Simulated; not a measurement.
# A hop: V_P in CaZn₂P₂

A P vacancy in CaZn₂P₂ (P3̄m1), in a supercell of 40 atoms with charge +3. A path for a P atom between two relaxed sites was found by the nudged elastic band method with five images, the highest of which climbs to the saddle (LDA). Points are images; the line only guides the eye.

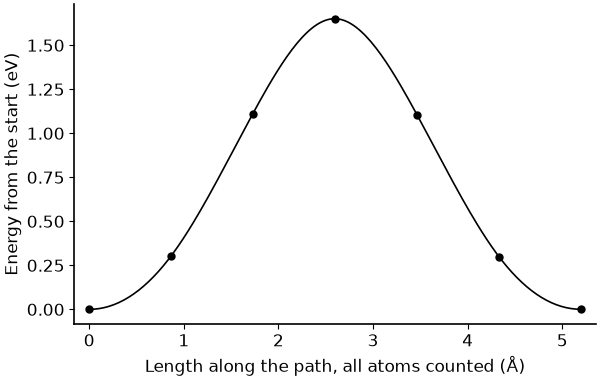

The barrier is 1.65 eV, the same both ways to within 0.01 eV. At the highest image the moving P atom is 2.49 Å from its nearest neighbour, a Ca atom, against 2.42 Å from a Zn atom at the start. With an assumed attempt frequency of 10¹³ per second, that means about 400 hops per second at 800 K. No image-charge correction is applied; it largely cancels along a path at fixed charge. The host's structure is taken as given; whether CaZn₂P₂ has it at room conditions isn't tested.

Unless a measurement is named, the values are calculated.

The run (nudged elastic band, LDA, Ca8Zn16P15, 39 atoms, charge +3, k-mesh 1×1×1, cutoff 420 eV) took 4.7 min on 4 threads of Arm Neoverse V2, shared host.
